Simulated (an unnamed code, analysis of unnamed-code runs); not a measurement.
# V_H in MgH2 (P4_2/mnm), charge 0

Wanted: the geometry of V_H at charge 0 in MgH2 (P4_2/mnm), and the states that it brings. We take a cell of 144 host atoms with 1 H taken out.

Method: plane-wave PAW DFT, PBEsol; relaxation and single points of a defect supercell, in the unnamed code.

### Step 1. The starting structure

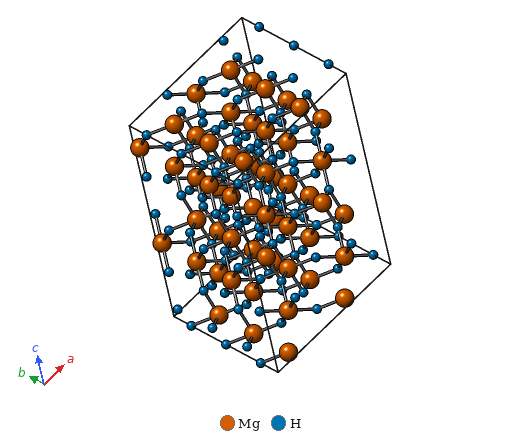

The cell as given, slightly off an axis (magnesium orange, hydrogen blue). Bonds to atoms that aren't drawn are left out. Some periodic images of atoms are drawn too.

The cell holds 143 atoms: 48 Mg and 95 H. Its edges and angles: a = 10.787 Å, b = 16.181 Å, c = 12.663 Å, α = 54.1°, β = 54.1°, γ = 71.9°. It derives from MgH2 (space group P4_2/mnm). Nearest the centre at fractional (0.473, 0.518, 0.625): Mg108 at 1.93 Å, Mg40 at 1.95 Å, Mg134 at 1.95 Å, H47 at 2.48 Å, H42 at 2.74 Å, H45 at 2.74 Å, H140 at 2.74 Å, H124 at 2.74 Å.

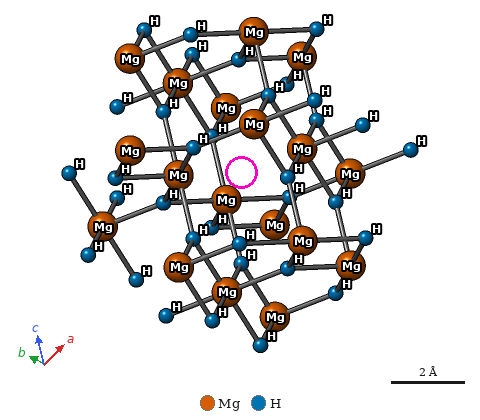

The atoms within 5 Å of the centre. A ring marks the centre wherever it is empty.

Known beforehand: the electronic dielectric constant, (4.16, 4.16, 4.21), and the static one, (11.89, 11.89, 8.50), from a response run on this crystal (DFPT, PBEsol) at that run's own cell.

The cell's shortest repeat is 10.8 Å.

The total moment is held at 1 μB.

### Step 2. Geometry, PBEsol

Each atom starts 0.05 Å or so off its site in a random direction. Forces are taken at the zone centre alone. The electron count is odd, so at least one spin is unpaired; this run locks the moment at 1 μB.

Input file q0_M1.relax_smeared/input.yaml:

```yaml
crystal:
  lattice:
    - [0.0, 4.47718515, 3.0077407]
    - [4.47718515, 0.0, 3.0077407]
    - [4.47718515, 4.47718515, 0.0]
  atoms:
    - { symbol: Mg, position: [0.25, 0.25, 0.25] }
    - { symbol: Mg, position: [0.75, 0.75, 0.75] }
    - { symbol: Mg, position: [0.0, 0.0, 0.0] }
    - { symbol: Mg, position: [0.5, 0.5, 0.5] }
    - { symbol: H, position: [0.0, 0.0, 0.69554375] }
    - { symbol: H, position: [0.5, 0.5, 0.19554375] }
    - { symbol: H, position: [0.44554375, 0.05445625, 0.75] }
    - { symbol: H, position: [0.94554375, 0.55445625, 0.25] }
    - { symbol: H, position: [0.0, 0.0, 0.30445625] }
    - { symbol: H, position: [0.5, 0.5, 0.80445625] }
    - { symbol: H, position: [0.05445625, 0.44554375, 0.75] }
    - { symbol: H, position: [0.55445625, 0.94554375, 0.25] }
  supercell: [2, 3, 2]
  defects: [{ vacancy: 43 }]
basis:
  ecutwfc: 420
  xc_grid: 2
hamiltonian:
  xc: pbesol
kpoints:
  mp_grid: { grid: [1, 1, 1] }
magnetization:
  spin_polarized: true
  initial_magnetization: 1
  spin_locking: { lock_magnetization: hard }
scf:
  occupations: { method: fermi_dirac, width: 0.01 }
  max_iter: 60
output:
  forces: true
  charged_corrections: { epsilon: [4.16, 4.16, 4.21], static_epsilon: [11.89, 11.89, 8.5] }
relax:
  f_tol: 0.01
  max_steps: 80
  random_displacement: { amplitude: 0.05, seed: 7 }
checkpoint:
  write: "../q0_M1.relax_smeared.run"
  compress: false
  write_wavefunctions: true
  write_every: 100000
```

Started as:

```bash
> dft run input.yaml --threads 4 --pin off --max-ram 7536MiB --backend cpu --events-out ev --progress --plain --runs-dir out
```

Numbers of over 12 decimals in the logs are rounded to 6 here.

Output:

```text
[... repeated set-up lines and file paths are left out, and long positions are rounded to six places ...]
Engine: dft, x86_64-unknown-linux-gnu
Pseudopotentials: kind: paw
Pseudopotential: Mg, paw, valence charge 10, recommended cutoff 420 eV (normal), Mg.paw
Pseudopotential: H, paw, valence charge 1, recommended cutoff 420 eV (normal), H.paw
Functional definition: PBEsol
  exchange = pbesol_x
  correlation = pbesol_c
Crystal: 143 atoms, lattice volume = 1446.977 Å³
Basis set: ecut = 420 eV, 28237 PW (Γ), exchange–correlation on 150×240×180 points (8 copies of the dense FFT grid, shifted against one another)
Bands: 431, of which v1, the nominal top of the filled ones, is band 288 counted from 1 (287 counted from 0)
Symmetry: 1 space group operations
k-points: 1
Non-local potential: Mg, projectors of the file, l = 0: 3, l = 1: 2, l = 2: 1
Non-local potential: H, projectors of the file, l = 0: 2, l = 1: 1
PAW form: soft (Blöchl's): semilocal exchange-correlation on the pseudo side does not see the compensation charge
PAW frozen core: Mg, regenerated for the run's functional, and the local potential with it (the file was generated under x = pbe(κ = 0.804, μ = 0.219515), c = pbe(β = 0.066725))
PAW one-centre angular grid: Mg, 110 points (default); XC on 64 Gauss nodes
PAW one-centre angular grid: H, 110 points (default); XC on 64 Gauss nodes
Initial density: superposition of atomic densities (chi_scale 0.1, normalization cell, long waves kept (reshape's long-wave potential 0.02 eV rms))
Starting moments: Σ|m| = 1 μB on 143 of 143 sites
Initial wavefunctions: pseudopotential atomic-orbital guess
Functional: x = pbesol(κ = 0.804, μ = 0.123457), c = pbesol(β = 0.046)
SCF iter   1: F=—  HF=-93318.986339 eV  |F-HF|=—  |Δ(HF+E_count)|=         —  Δρ=3.95e-2 (↑3.94e-2 ↓3.95e-2)  dr2=8.12e1  dr2_m=4.38e-2  M=1.000 μB ∫|m|=1.035 μB  β_m=0.30  ethr=3.10e-3  ⟨swp⟩=6.0  Hψ=3904  notcnv=0  defer=143
preconditioner: auto → Resta (q_TF=auto, 2.339 Å⁻¹)  ε∞=2.7  [insulator: Δε(μ)=0.826 eV  Ē_g=10.470 eV  σ=0.010 eV  W_gap=1.00  n_scr=296 (ndim 8)  ℏωp=13.5 eV  f_vac=0.000  D(μ)=0.00/eV (n_scr^D=0)  ε∞_Penn≈2.7]
spin=Collinear: Resta preconditioning applied to the charge; magnetization (m = ρ↑ − ρ↓) channel mixes plain (no charge-response kernel on spin).
SCF iter   2: F=—  HF=-93303.003947 eV  |F-HF|=—  |Δ(HF+E_count)|=    1.60e1  Δρ=2.66e-2 (↑2.65e-2 ↓2.66e-2)  dr2=3.87e1  dr2_m=2.62e-2  M=1.000 μB ∫|m|=1.031 μB  β_m=0.63  ethr=3.10e-3  ⟨swp⟩=2.0  Hψ=1001  notcnv=0  defer=278
SCF iter   3: F=—  HF=-93288.894332 eV  |F-HF|=—  |Δ(HF+E_count)|=    1.41e1  Δρ=2.59e-3 (↑2.59e-3 ↓2.55e-3)  dr2=2.05e-1  dr2_m=5.18e-4  M=1.000 μB ∫|m|=1.047 μB  β_m=0.69  ethr=3.10e-3  ⟨swp⟩=2.5  Hψ=989  notcnv=0  defer=278
SCF iter   4: F=—  HF=-93288.969551 eV  |F-HF|=—  |Δ(HF+E_count)|=   7.52e-2  Δρ=9.22e-4 (↑9.22e-4 ↓9.11e-4)  dr2=2.14e-2  dr2_m=3.99e-5  M=1.000 μB ∫|m|=1.048 μB  β_m=0.80  ethr=3.56e-5  ⟨swp⟩=2.5  Hψ=1181  notcnv=0  defer=278
SCF iter   5: F=—  HF=-93288.985662 eV  |F-HF|=—  |Δ(HF+E_count)|=   1.61e-2  Δρ=7.77e-5 (↑7.72e-5 ↓7.77e-5)  dr2=2.19e-4  dr2_m=3.31e-7  M=1.000 μB ∫|m|=1.050 μB  β_m=0.90  ethr=3.73e-6  ⟨swp⟩=2.0  Hψ=784  notcnv=0  defer=278
SCF iter   6: F=—  HF=-93288.985769 eV  |F-HF|=—  |Δ(HF+E_count)|=   1.08e-4  Δρ=1.42e-5 (↑1.36e-5 ↓1.42e-5)  dr2=1.41e-5  dr2_m=7.76e-8  M=1.000 μB ∫|m|=1.050 μB  β_m=0.95  ethr=3.80e-8  ⟨swp⟩=2.0  Hψ=1160  notcnv=0  defer=278
SCF iter   7: F=-93288.985778 eV  HF=-93288.985779 eV  |F-HF|=3.22e-7  |Δ(HF+E_count)|=   9.30e-6  Δρ=3.05e-6 (↑2.97e-6 ↓3.05e-6)  dr2=1.02e-6  dr2_m=2.55e-9  M=1.000 μB ∫|m|=1.050 μB  ethr=4.35e-10  ⟨swp⟩=4.0  Hψ=2159  notcnv=0
SCF 1 converged in 7 iterations: F = -93288.985778 eV  dr2 = 1.02e-6
  greatest PAW one-centre occupation: 1.000 electrons in one spin orbital (limit 2), on the Mg atom at site 119 (counted from 0), in its partial waves of l = 0
relax step   1: F+E_penalty+E_count = -93288.98577840 eV  Δ(F+E_penalty+E_count) = +0.000e0 eV  max|allowed force component| = 6.012e-1 eV/Å  Δτ_max = 0.0000 Å  (7 SCF iters, dr2 threshold 2.50e-6 eV, accepted)
[... the SCF cycles and remarks between the steps are left out from here to the last step ...]
relax step   2: F+E_penalty+E_count = -93289.55990441 eV  Δ(F+E_penalty+E_count) = -5.741e-1 eV  max|allowed force component| = 4.073e-1 eV/Å  Δτ_max = 0.1262 Å  (5 SCF iters, dr2 threshold 2.26e-5 eV, accepted)
relax step   3: F+E_penalty+E_count = -93289.90735057 eV  Δ(F+E_penalty+E_count) = -3.474e-1 eV  max|allowed force component| = 1.448e-2 eV/Å  Δτ_max = 0.0842 Å  (5 SCF iters, dr2 threshold 1.04e-5 eV, accepted)
relax step   4: F+E_penalty+E_count = -93289.90735114 eV  Δ(F+E_penalty+E_count) = -5.630e-7 eV  max|allowed force component| = 1.456e-2 eV/Å  Δτ_max = 0.0000 Å  (3 SCF iters, accepted)
SCF iter   1: F=—  HF=-93289.909021 eV  |F-HF|=—  |Δ(HF+E_count)|=         —  Δρ=2.00e-4 (↑2.00e-4 ↓1.99e-4)  dr2=1.77e-3  dr2_m=7.85e-7  M=1.000 μB ∫|m|=1.051 μB  β_m=0.30  ethr=3.61e-6  ⟨swp⟩=6.0  Hψ=2020  notcnv=0  defer=278
SCF iter   2: F=—  HF=-93289.908799 eV  |F-HF|=—  |Δ(HF+E_count)|=   2.23e-4  Δρ=1.43e-4 (↑1.43e-4 ↓1.42e-4)  dr2=9.07e-4  dr2_m=4.22e-7  M=1.000 μB ∫|m|=1.051 μB  β_m=0.65  ethr=3.07e-7  ⟨swp⟩=1.0  Hψ=992  notcnv=0  defer=278
SCF iter   3: F=—  HF=-93289.908567 eV  |F-HF|=—  |Δ(HF+E_count)|=   2.32e-4  Δρ=7.58e-6 (↑7.57e-6 ↓7.58e-6)  dr2=3.50e-6  dr2_m=3.19e-9  M=1.000 μB ∫|m|=1.051 μB  β_m=0.77  ethr=1.58e-7  ⟨swp⟩=2.0  Hψ=819  notcnv=0  defer=278
SCF iter   4: F=—  HF=-93289.908483 eV  |F-HF|=—  |Δ(HF+E_count)|=   8.36e-5  Δρ=2.52e-6 (↑2.47e-6 ↓2.52e-6)  dr2=2.75e-7  dr2_m=3.03e-10  M=1.000 μB ∫|m|=1.051 μB  β_m=0.89  ethr=6.09e-10  ⟨swp⟩=2.0  Hψ=1058  notcnv=0  defer=278
SCF iter   5: F=-93289.908483 eV  HF=-93289.908483 eV  |F-HF|=1.82e-9  |Δ(HF+E_count)|=   8.59e-8  Δρ=3.25e-7 (↑3.18e-7 ↓3.25e-7)  dr2=4.85e-9  dr2_m=1.67e-11  M=1.000 μB ∫|m|=1.051 μB  ethr=1.74e-11  ⟨swp⟩=3.0  Hψ=1969  notcnv=0
SCF 5 converged in 5 iterations: F = -93289.908483 eV  dr2 = 4.85e-9
relax step   5: F+E_penalty+E_count = -93289.90848307 eV  Δ(F+E_penalty+E_count) = -1.132e-3 eV  max|allowed force component| = 7.521e-3 eV/Å  Δτ_max = 0.0065 Å  (5 SCF iters, accepted)
NSCF: frozen V_eff on 1 k-points
the band table was solved once a step of the walk had ended and its energy, with any forces and stress, was formed, with the checks that follow a solve (3439 applications of the Hamiltonian). They found nothing against the state; [...]
SCF converged after 5 iterations
Magnetization: 1.0000 μB (288.0000 up, 287.0000 down)
Absolute magnetization: 1.0508 μB (∫|ρ↑−ρ↓|, with the PAW one-centre terms)
Spin contamination: 0.0022 ħ² per cell (⟨S²⟩ above its minimum at these occupations)
Per-site moments (μB) at R_I (Å): [(0.000114717, 0.795015), (7.041935628249346e-5, 0.795461), (1.5310462530002923e-5, 0.795392), [... 140 left out ...]
Free energy (F): -93289.908483 eV
Harris-Foulkes:  -93289.908483 eV  (|F-HF|=1.82e-9)
Internal energy: -93289.908483 eV  (E = F + TS)
E sigma→0 (E₀):  -93289.908483 eV
Fermi energy:    4.686803 (↑ 4.895403, ↓ 3.594080) eV
--- Per-component energies (eV) ---
  E_band       = -17905.586785
  E_kinetic    = 4951.348606
  E_local      = -82462.416905  (includes V_loc(G=0)·N_el)
  E_nonlocal   = 4730.793969
  E_hartree    = 29549.278787
  E_xc         = -2233.065785
  E_vxc        = -2902.314566  (∫ρ·V_xc dr)
  E_paw        = -13532.985249  (= ΣΔE_a)
  E_vpaw       = -1321.433396  (= ΣTr[D̂ρ^β])
  E_aug_tail   = -0.122268  (compensation charges beyond the density's cutoff)
  E_ewald      = -34295.565027
  E_core_change = 2.825389  (= ΣΔE_core)
  E_smearing   = -0.000000  (= −TS)
  E_closure    = -0.000000  (closes the sum)
  Σ components = -93289.908483   (vs F -93289.908483, Δ=0.00e0)
--- Forces (eV/Å), atoms counted from 1 ---
  atom   1  Mg     0.00683826     0.00116613     0.00232897
  atom   2  Mg    -0.00025866    -0.00291521     0.00111218
  [... 37 atoms left out ...]
  atom  40  Mg     0.00399701     0.00012432    -0.00077376
  [... 1 atom left out ...]
  atom  42  H      0.00010049     0.00003521     0.00188206
  [... 2 atoms left out ...]
  atom  45  H     -0.00390456    -0.00083127     0.00108587
  [... 1 atom left out ...]
  atom  47  H      0.00094097    -0.00177221    -0.00091125
  [... 60 atoms left out ...]
  atom 108  Mg     0.00167535    -0.00083412     0.00033113
  [... 3 atoms left out ...]
  atom 112  H      0.00135838    -0.00092395     0.00127484
  [... 3 atoms left out ...]
  atom 116  H      0.00260933    -0.00104068     0.00218063
  [... 7 atoms left out ...]
  atom 124  H     -0.00169686     0.00211216    -0.00092791
  [... 9 atoms left out ...]
  atom 134  Mg    -0.00018590     0.00123393    -0.00139945
  [... 5 atoms left out ...]
  atom 140  H     -0.00149194    -0.00127681    -0.00117461
  [... 3 atoms left out ...]
  max |Σ_I F_I| component: 1.39e-5 eV/Å
--- Band table (eV) ---
  k-point 0 ↑: bands = ["-71.3803", "-71.3487", "-71.3470", "-71.2868", [... 423 left out ...] "12.9369", "12.9515", "13.0355", "13.0766"]
  k-point 0 ↓: bands = ["-71.3614", "-71.3305", "-71.3291", "-71.2839", [... 423 left out ...] "12.9714", "12.9826", "13.0535", "13.0876"]
--- Relaxed structure (5 steps of the walk, 5 accepted, 0 SCFs on fresh bases) ---
  F+E_penalty+E_count = -93289.90848307 eV   max|allowed force component| = 7.521e-3 eV/Å
  atoms:
    - { symbol: Mg, position: [0.125254, 0.083193, 0.124858] }
    - { symbol: Mg, position: [0.374715, 0.250095, 0.375177] }
    [... 37 atoms left out ...]
    - { symbol: Mg, position: [0.248810, 0.498849, 0.751398] }
    [... 1 atom left out ...]
    - { symbol: H, position: [0.251943, 0.497991, 0.598503] }
    [... 2 atoms left out ...]
    - { symbol: H, position: [0.250732, 0.498932, 0.902465] }
    [... 1 atom left out ...]
    - { symbol: H, position: [0.279971, 0.646771, 0.624672] }
    [... 60 atoms left out ...]
    - { symbol: Mg, position: [0.623547, 0.417874, 0.624930] }
    [... 3 atoms left out ...]
    - { symbol: H, position: [0.499022, 0.334161, 0.847783] }
    [... 3 atoms left out ...]
    - { symbol: H, position: [0.497987, 0.335072, 0.652058] }
    [... 7 atoms left out ...]
    - { symbol: H, position: [0.502451, 0.665724, 0.347492] }
    [... 9 atoms left out ...]
    - { symbol: Mg, position: [0.501908, 0.667734, 0.498331] }
    [... 5 atoms left out ...]
    - { symbol: H, position: [0.502137, 0.666491, 0.651202] }
    [... 3 atoms left out ...]
```

Run time: 52 s. Hardware: 4 threads of Intel Xeon 6975P-C (Granite Rapids), shared host; peak memory 3.8 GiB.

Relaxation path:

```tsv
step	energy less that of the first step (eV)	largest force component (eV/Å)
1	0.0000	0.6012
2	-0.5741	0.4073
3	-0.9216	0.0145
4	-0.9216	0.0146
5	-0.9227	0.0075
```

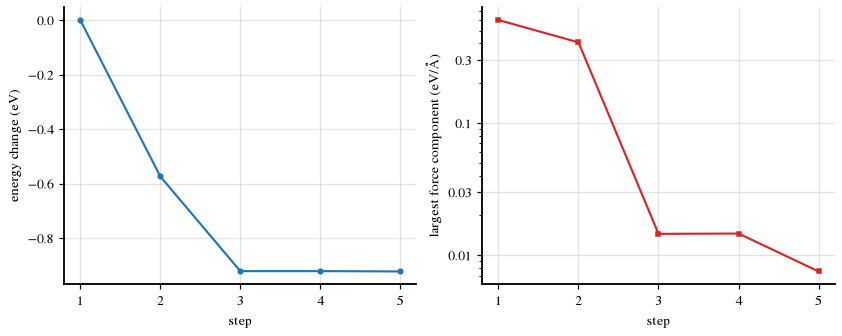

Energy and largest force along the relaxation.

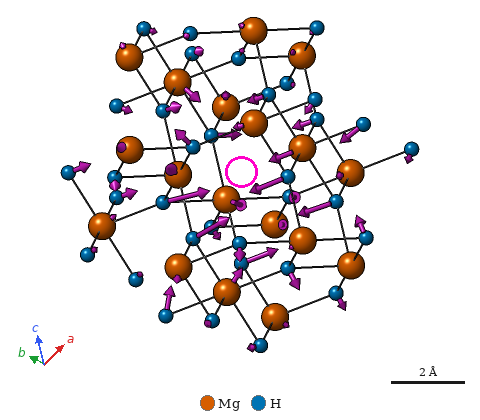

Displacements in the relaxation from the typed sites near the centre, exaggerated; the longest in the cell stands for 0.03 Å. A ring marks the centre wherever it is empty.

The atoms that moved most (Å, from the sites as typed, ahead of the random displacement):

```tsv
atom	dx	dy	dz	length
H47	-0.027	0.021	-0.001	0.034
H42	-0.021	0.023	-0.008	0.032
H116	0.021	-0.020	0.002	0.029
H105	0.021	-0.019	0.001	0.028
H124	-0.016	0.019	0.005	0.025
Mg108	0.015	-0.014	0.001	0.021
Mg134	-0.001	0.001	0.020	0.020
Mg40	-0.004	0.001	-0.019	0.019
```

The largest force component ends at 0.0075 eV/Å, within the tolerance of 0.01 eV/Å. The energy fell by 0.92 eV, counted from the randomly displaced start.

The atoms nearest to the centre after the run:

```tsv
atom	distance (Å)
Mg108	1.907
Mg40	1.959
Mg134	1.963
H47	2.442
H116	2.717
H105	2.721
H42	2.728
H113	2.730
H112	2.731
H124	2.731
H45	2.735
H140	2.739
```

(Part 1 of 2 ends here.)

[Logs are printed without paths, hosts, clocks, repeated set-up lines and the standing remarks that a program may print on its own settings, such as how far it seeks lower states.]

[Hosts, paths, dates, database ids (printed as entryN), source tags and the programs' standing remarks are cut or masked in the printed files.]

[A defect's name tells the site on which it was built; relaxed atoms can leave that site.]

[For some hosts the program warned that the k-mesh of the response run may be too coarse for force constants and the static dielectric constant; such warnings are not shown here.]
